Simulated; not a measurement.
# Single-point calculation, with input and output: C2H8OZn

C2H8OZn, computed with RKS PBE0-D4/def2-TZVPP.

The geometry is a transition state. The reaction was set up to form Zn1–O5 and C2–H4 and to break Zn1–C2 and H4–O5 (atoms counted from 1 in the order of the input); sticks are drawn by distance alone. The geometry comes from this level: PBE0-D4/def2-TZVP.

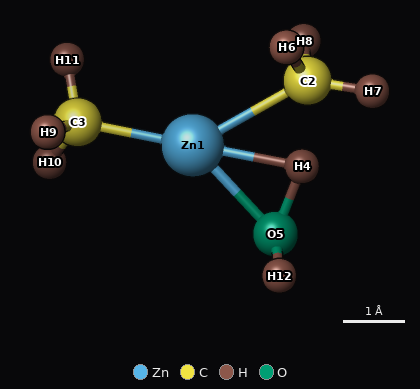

Figure 1. The structure as given in the input (ball-and-stick view, seen on its broad side; atoms are numbered from 1 in the order of the input). Sticks mark near contacts. Bond lengths as drawn: C–H 1.09 to 1.10 Å, C–Zn 1.94 to 2.20 Å, H–O 0.96 to 1.23 Å, H–Zn 1.85 Å and O–Zn 2.00 Å.

### Input file
```yaml
crystal:
  periodic: [false, false, false]
  atoms:
    - {symbol: Zn, position_ang: [-0.274314, -0.257036, -0.245683]}
    - {symbol: C, position_ang: [0.698595, 1.225848, 1.060514]}
    - {symbol: C, position_ang: [-0.315768, -2.181744, -0.516974]}
    - {symbol: H, position_ang: [-0.153434, 1.577290, -0.023782]}
    - {symbol: O, position_ang: [-1.008185, 1.486634, -0.907086]}
    - {symbol: H, position_ang: [1.712780, 0.837406, 0.922476]}
    - {symbol: H, position_ang: [0.809722, 2.306424, 1.204776]}
    - {symbol: H, position_ang: [0.303333, 0.841316, 2.005824]}
    - {symbol: H, position_ang: [0.382009, -2.470125, -1.306858]}
    - {symbol: H, position_ang: [-1.315799, -2.503280, -0.815379]}
    - {symbol: H, position_ang: [-0.036666, -2.715383, 0.393351]}
    - {symbol: H, position_ang: [-0.802274, 1.852650, -1.771179]}
basis:
  gaussian: {orbitals: def2-TZVPP}
hamiltonian: {xc: pbe0, dispersion: d4}
output: {orbitals: {seedname: orbitals}}
```

Hardware: 8 threads of Arm Neoverse V1, 23 GiB of memory available, shared host.

Run as:
```bash
dft run in.yaml --threads 8 --pin off --events-out ev --progress --plain --max-ram 19148MiB
```

### What the program printed
```
Functional definition: PBE0
  name "PBE0"
  cite "Adamo & Barone, J. Chem. Phys. 110, 6158 (1999) doi:10.1063/1.478522"
  cite "Perdew, Burke & Ernzerhof, Phys. Rev. Lett. 77, 3865 (1996) doi:10.1103/PhysRevLett.77.3865"
  parent pbe
  parameter a = 0.25
  parameter kappa = 0.804
  parameter beta = 0.06672455060314922
  exchange = (1 - a)*pbe_x(kappa = kappa, mu = beta*pi^2/3) + a*exact_x
  correlation = pbe_c(beta = beta)
1567 factors; their error is unknown
mean field evaluation 1: about -52645.3573 eV, gradient 9.1e1 eV
mean field evaluation 2: about -52630.2296 eV, gradient 1.4e2 eV
mean field evaluation 4: about -52660.4713 eV, gradient 6.0e0 eV
mean field evaluation 8: about -52660.5346 eV, gradient 1.6e-1 eV
mean field evaluation 16: about -52660.6143 eV, gradient 1.4e-4 eV
mean field -52660.61433037 eV, -1935.2418819948 hartree, gradient 2.8e-5 eV, S^2 0.000000; 0 other end points of the search recorded, 0 dependent functions left out
reference -52660.61436691 eV, -1935.2418833375 hartree; 29, 29 occupied and 240, 240 virtual orbitals, 1567 factors
Total energy: -52660.76343168 eV, -1935.2473613668 hartree
```

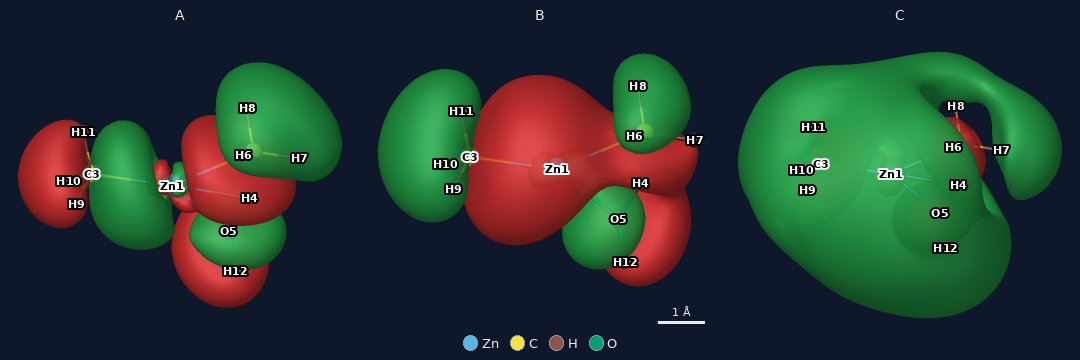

Figure 2. Three frontier orbitals at ±0.04 Å⁻³ᐟ² (green and red are the two phases). B is the HOMO−1 (−7.91 eV). Its weight (Hirshfeld) is mainly on C3 (35 %), Zn1 (25 %) and O5 (20 %). A is the HOMO (−6.95 eV). It lies mainly on C2 (30 %), O5 (25 %), Zn1 (10 %) and C3 (10 %). C is the LUMO (0.07 eV). Its weight (Hirshfeld) is mainly on Zn1 (40 %), C3 (10 %) and H12 (10 %). The HOMO–LUMO gap is 7.02 eV between the orbital energies.

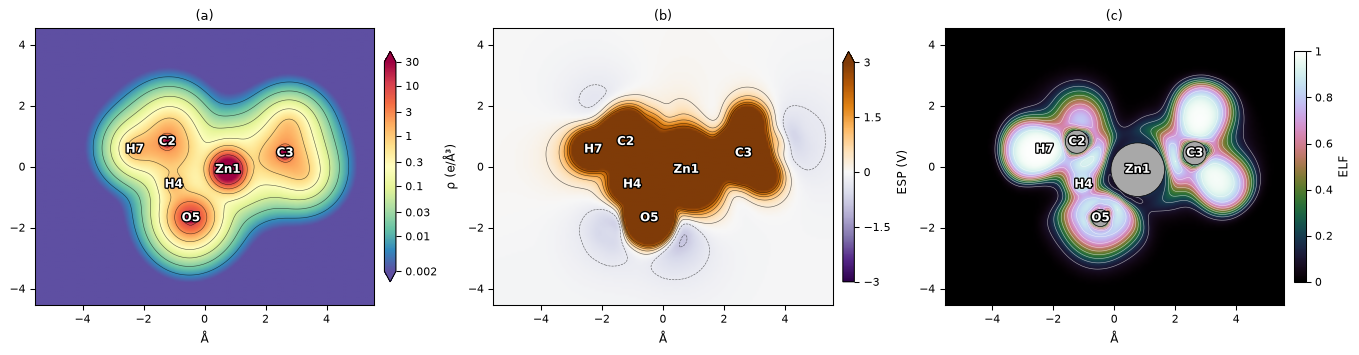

Figure 3. (a) total electron density; (b) molecular electrostatic potential; (c) ELF on the plane of atoms H4, Zn1 and O5. Grey discs, where drawn, cover atomic cores. Atoms in the plane: Zn, C, H and O. C–Zn (1.94 Å): ρ at the midpoint is about 0.76 e/Å³; the ELF peaks at about 0.90 in the valence shell of C, 0.7 Å from its nucleus, and is about 0.45 at the midpoint. Zn–O (2.00 Å): ρ is about 0.53 e/Å³ halfway; the ELF peaks at about 0.85 in the valence shell of O, 0.6 Å from its nucleus, and is about 0.15 at the midpoint. C–Zn (2.20 Å): ρ is about 0.44 e/Å³ halfway; the ELF peaks at about 0.85 in the valence shell of C, 0.7 Å from its nucleus, and is about 0.30 at the midpoint. C–H (1.10 Å): ρ at the midpoint is about 1.9 e/Å³; the ELF climbs to about 1 towards the hydrogen, as it does in any bond to H; a covalent bond by its length. Zn–H (1.85 Å): ρ is about 0.45 e/Å³ halfway, with its minimum of 0.37 e/Å³ about 1.1 Å from Zn; the ELF climbs to about 0.90 towards the hydrogen.

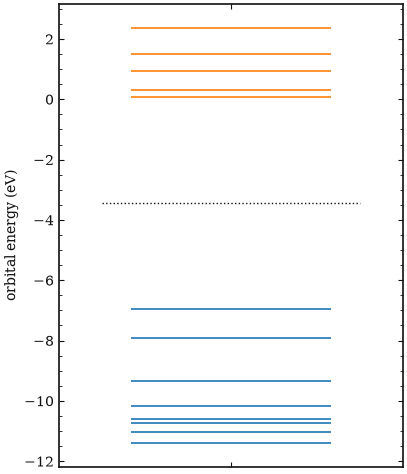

Figure 4. Orbital energies near the frontier; the dotted line parts filled from empty levels, and levels within 0.02 eV of each other stand side by side. Highest filled −6.95 eV, lowest empty 0.07 eV, 7.02 eV apart.

### Results in brief

| quantity | value |
| --- | --- |
| outcome | converged |
| total energy | −52660.7634 eV |
| mean-field energy | −52660.6144 eV |
| dispersion energy | −0.1491 eV |
| SCF solution under orbital rotations | stable |
| HOMO | −6.95 eV |
| LUMO | 0.07 eV |
| wall time | 2.1 s (CPU time 15 s) |
| peak memory | 0.75 GiB |
